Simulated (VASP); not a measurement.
# Atoms in Li

Lithium (Li) in the cubic space group Im3̄m; a = 3.427 Å. Cell and atoms were relaxed with PBE in VASP.

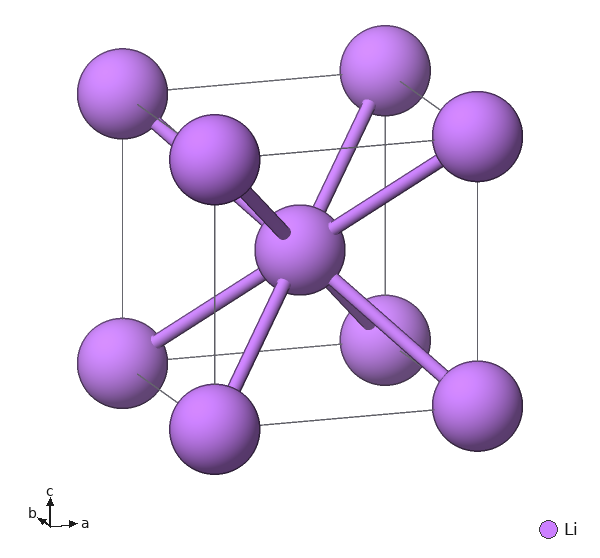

An atom on a face belongs half to this cell, one on an edge a quarter and one at a corner an eighth, since the neighbouring cells share it. That gives:

| element | place | drawn | share of each | atoms |
| --- | --- | --- | --- | --- |
| Li | at a corner | 8 | 1/8 | 1 |
| Li | inside | 1 | 1 | 1 |

So the cell holds 2 Li.

Its volume is 40.24 Å³ and the atoms in it weigh 13.88 u, so the density is 13.88 × 1.6605 / 40.24 = 0.57 g/cm³.

The relaxed cell's volume is 6.9 % smaller than the measured one.

Run time: 11 s on 2 MPI ranks of AMD EPYC 7R43 (Zen 3), shared host (VASP, cell relaxation, PBE, Li, 1 atom, k-mesh 8×8×8, cutoff 700 eV).
